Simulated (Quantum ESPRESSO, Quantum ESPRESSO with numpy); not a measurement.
# MgO: polar coupling, polarons and model mobilities, part 2 of 2

Wanted: Fröhlich constants, polaron energies and a first estimate of mobilities in MgO. The cell was relaxed beforehand at this level; its volume lies 0.7 % over that of the starting entry.

Quantum ESPRESSO 7.5; DFT PBEsol, scalar-relativistic, plane waves, PseudoDojo norm-conserving pseudopotentials.

So far, mean eps_inf: step 5 (linear response at Γ) 3.04.

## 9. Models fed with these numbers

The masses and dielectric data now enter closed formulas: Feynman's polaron for polar coupling, and, with the potentials and the stiffness, relaxation times for acoustic, polar and impurity scattering.

This step: DFT PBEsol, scalar-relativistic, plane waves, PseudoDojo norm-conserving pseudopotentials (Quantum ESPRESSO with numpy post-processing).

Numbers from this step:

```
electron hydrogenic level          : 88.3 meV, effective-mass donor or acceptor, conductivity mass and static constant
electron bohr radius               : 11.1 Å
Fröhlich estimate of the gap shift : -344 meV, zero-point, weak-coupling estimate
```

Parabolic valleys; elastic rates added, polar scattering with in-scattering (Rode's ladder). Electrons at 300 K, model:

```
n = N_ionised (cm^-3)  mobility (cm²/Vs)  |S| (uV/K)  conductivity (S/cm)  power factor (uW/cm K²)
              1.00e15                362         911               0.0579                   0.0481
              1.00e16                347         715                0.556                    0.284
              1.00e17                286         524                 4.58                     1.25
              1.00e18                171         334                 27.4                     3.07
              1.00e19               89.9         145                  144                     3.05
              1.00e20               61.3          45                  982                     2.01
```

Parabolic valleys; elastic rates added, polar scattering with in-scattering (Rode's ladder). Holes at 300 K, model:

```
n = N_ionised (cm^-3)  mobility (cm²/Vs)  |S| (uV/K)  conductivity (S/cm)  power factor (uW/cm K²)
              1.00e15               71.4        1067               0.0114                    0.013
              1.00e16               70.3         869                0.113                   0.0851
              1.00e17               64.7         675                 1.04                    0.472
              1.00e18               47.5         486                 7.62                      1.8
              1.00e19               27.6         294                 44.2                     3.82
              1.00e20               16.6         113                  266                     3.39
```

Isotropic Froehlich model, one effective LO mode; binding, v, w, mass and radius near 0 K, while the mobility takes v and w at 300 K. Polarons, by row:

```
 carrier  Froehlich alpha  alpha hw (meV)  Feynman binding energy (meV)     v     w  model mass v²/w² (band masses)  radius (Å)  Hellwarth mobility at 300 K (cm²/Vs)
electron             1.44             121                           124  3.12  2.75                            1.28        23.9                                    97
    hole             2.64             223                           233  3.31  2.56                            1.67        9.34                                  15.9
```

300 K, model. Table of mobility by carriers; values in cm²/Vs:

```
carriers (cm^-3)  electron, mobility  hole, mobility
          1.0e15                 362            71.4
          1.0e16                 347            70.3
          1.0e17                 286            64.7
          1.0e18                 171            47.5
          1.0e19                89.9            27.6
          1.0e20                61.3            16.6
```

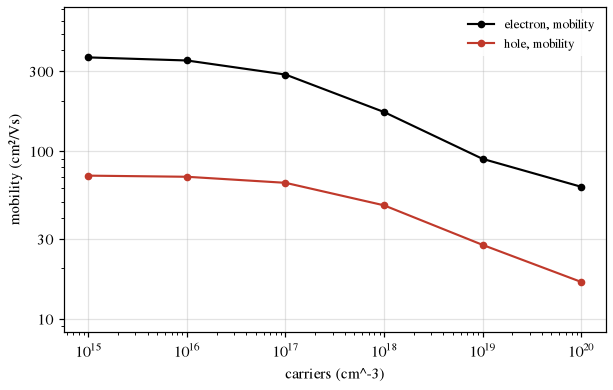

Mobility against carriers.

Models at n = N_ionised = 1e16 cm^-3; no intervalley or optical deformation scattering. The electron mobility by temperature; values in cm²/Vs:

```
temperature (K)  Hellwarth polaron  acoustic  polar optical  impurity  total
            100              26100     4.0e5          2.8e5      6110   5650
            150               1440     2.2e5          11000      9610   4260
            200                361     1.4e5           2110     13400   1610
            300                 97     78000            366     21800    347
            400               51.9     50600            142     31100    139
            500               36.1     36200           78.5     41100   77.6
            700                 24     21900           39.9     62800   39.7
```

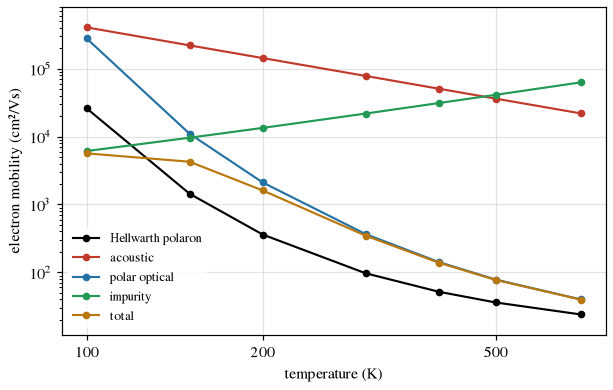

Electron mobility, plotted against temperature.

Models at n = N_ionised = 1e16 cm^-3; no intervalley or optical deformation scattering. The hole mobility by temperature; values in cm²/Vs:

```
temperature (K)  Hellwarth polaron  acoustic  polar optical  impurity  total
            100               4350      3550          62300      3680   1300
            150                239      1930           2450      5960    746
            200               59.6      1260            471      8470    299
            300               15.9       684           81.8     14000   70.3
            400               8.54       444           31.7     20200   29.1
            500               5.98       318           17.5     26900   16.5
            700               4.06       192            8.9     41600   8.47
```

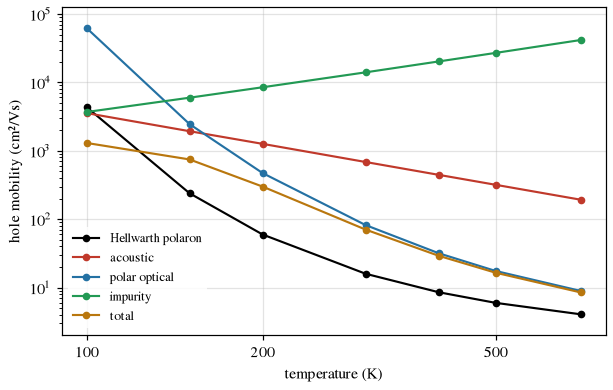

Hole mobility, plotted against temperature.

Formulas: α = (e²/4πε₀ħ)(1/ε∞ − 1/ε₀)√(m/2ħω) with the density-of-states mass of one valley; Feynman's variational v and w at temperature (Ōsaka), with Hellwarth's mobility on the conductivity mass; acoustic rate ∝ D² kT g(E)/C; Brooks–Herring impurities; elastic rates added at each energy, and the polar term solved with its in-scattering on Rode's ladder of energies E ± ħω; hydrogenic level 13.6 eV · m/ε₀² on the conductivity mass. The relaxation-time rows were computed again from the same inputs, since a first pass had left out the in-scattering and read low.

The models took:

| Quantity | Value |
| --- | --- |
| masses from | DFT PBEsol, scalar-relativistic, plane waves, PseudoDojo norm-conserving pseudopotentials  |
| coupling from | DFT PBEsol, scalar-relativistic, plane waves, PseudoDojo norm-conserving pseudopotentials  |
| ε∞ | 3.044  |
| ε static | 7.322  |
| LO energy | 84.36 meV, effective (Hellwarth-Biaggio B) |
| longitudinal modulus | 207.9 GPa |
| potential reference | deepest semicore band  |
| electron DOS mass | 0.348 m_e, one valley and band |
| electron conductivity mass | 0.348 m_e |
| electron valleys or bands | 1  |
| electron deformation potential | 1.51 eV (0.5 at least) |
| hole DOS mass | 1.18 m_e, one valley and band |
| hole conductivity mass | 0.85 m_e |
| hole valleys or bands | 1  |
| hole deformation potential | 4.13 eV (0.5 at least) |

## 10. Summary of results

```
electron polaron                           : α = 1.44, binding 124 meV, Hellwarth mobility (polar modes) 97 cm²/Vs at 300 K
hole polaron                               : α = 2.64, binding 233 meV, Hellwarth mobility (polar modes) 15.9 cm²/Vs at 300 K
electron mobility, model, 300 K, 1e17 cm⁻³ : 286 cm²/Vs
hole mobility, model, 300 K, 1e17 cm⁻³     : 64.7 cm²/Vs
electron hydrogenic level                  : 88.3 meV, effective-mass donor or acceptor, conductivity mass and static constant
electron bohr radius                       : 11.1 Å
Fröhlich estimate of the gap shift         : -344 meV, zero-point, weak-coupling estimate
```

What this shows: The relaxation-time mobilities include in-scattering, computed again from the inputs after a first pass without it. Both carriers couple with intermediate strength, and form large polarons of raised mass. The continuum model cannot tell whether a carrier traps itself on a few atoms, as holes do in many halides and oxides. Two models stand side by side: the polaron model dresses the carrier and counts polar modes alone, while the relaxation-time model keeps the bare mass and adds acoustic and impurity scattering, so their mobilities need not agree. Hellwarth's formula also reads low where kT is well under the phonon energy, by about 3kT/2ħω. For electrons at 300 K and 1e16 cm⁻³ the polar optical scattering limits the model's mobility. For holes at 300 K and 1e16 cm⁻³ the polar optical scattering limits the model's mobility. The masses differ strongly by direction, which one averaged mobility hides. These are closed-form models on parabolic, isotropic bands, good for trends. They leave out intervalley, optical deformation and piezoelectric scattering, so where polar coupling is weak the mobilities can be several times too high, for holes up to ten times. Semilocal functionals usually give gaps that are too small, and light masses that are too light along with them.

Wall times in the study that this comes from, which may hold more runs than are used here (PBEsol, MgO, 4 atoms, cutoff 84 Ry), on shared hosts:

| program | run | k-mesh | hardware | runs | wall time |
| --- | --- | --- | --- | --- | --- |
| Quantum ESPRESSO's pw.x | SCF | 9×9×6 | 4 MPI ranks of Arm Neoverse V1 | 1 | 14 s |
| Quantum ESPRESSO's pw.x | bands at fixed density | – | 4 MPI ranks of Arm Neoverse V1 | 1 | 23 s |
| Quantum ESPRESSO's ph.x | phonons by linear response | 9×9×6 | 4 MPI ranks of Arm Neoverse V1 | 1 | 7 min |
| Quantum ESPRESSO's dynmat.x | zone-centre modes, IR and Raman | 9×9×6 | 1 thread of Arm Neoverse V1 | 3 | 0.45 s each |

Each time is that of one step. Some steps read the files of earlier runs, which need not all be listed here.

[Launcher and loader lines and one remark on files are left out of these logs.]

[Logs are printed without paths, hosts, clocks, repeated set-up lines and the standing remarks that a program may print on its own settings, such as how far it seeks lower states.]

[Hosts, paths, dates, database ids (printed as entryN), source tags and the programs' standing remarks are cut or masked in the printed files.]
